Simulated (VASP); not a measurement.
# Infrared lines of SnS

SnS, cubic, space group Fm3̄m (No. 225), with a = 5.727 Å. The modes were computed with PBEsol in VASP (12 × 12 × 12 k-points). Each line is drawn with a width of 4 cm⁻¹, chosen for the plot; the lines are those of transverse modes, and the longitudinal ones of polar modes lie higher.

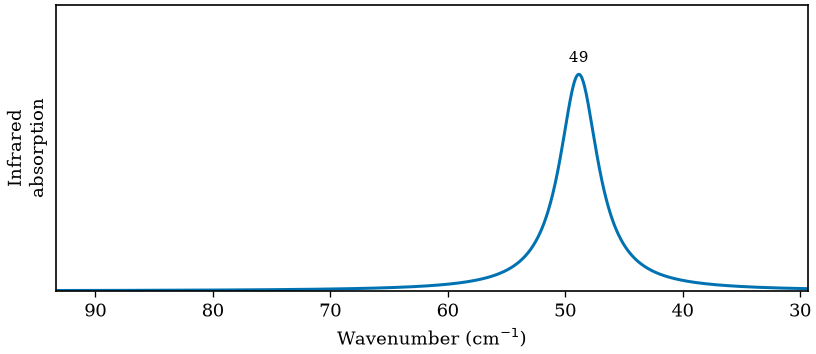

With two atoms in the primitive cell there are 3 optical modes. The two transverse ones lie at 48.8 cm⁻¹; the longitudinal one is lifted by its electric field.

The lowest polar modes of SnS at the zone centre depend strongly on volume, functional and k-points, so their values here are no measure of the real ones.

The run (VASP, DFPT phonons and dielectric response, PBEsol, SnS, 2 atoms, k-mesh 12×12×12, cutoff 500 eV) took 7.1 min on 4 MPI ranks of Intel Xeon Platinum 8488C (Sapphire Rapids), shared host.
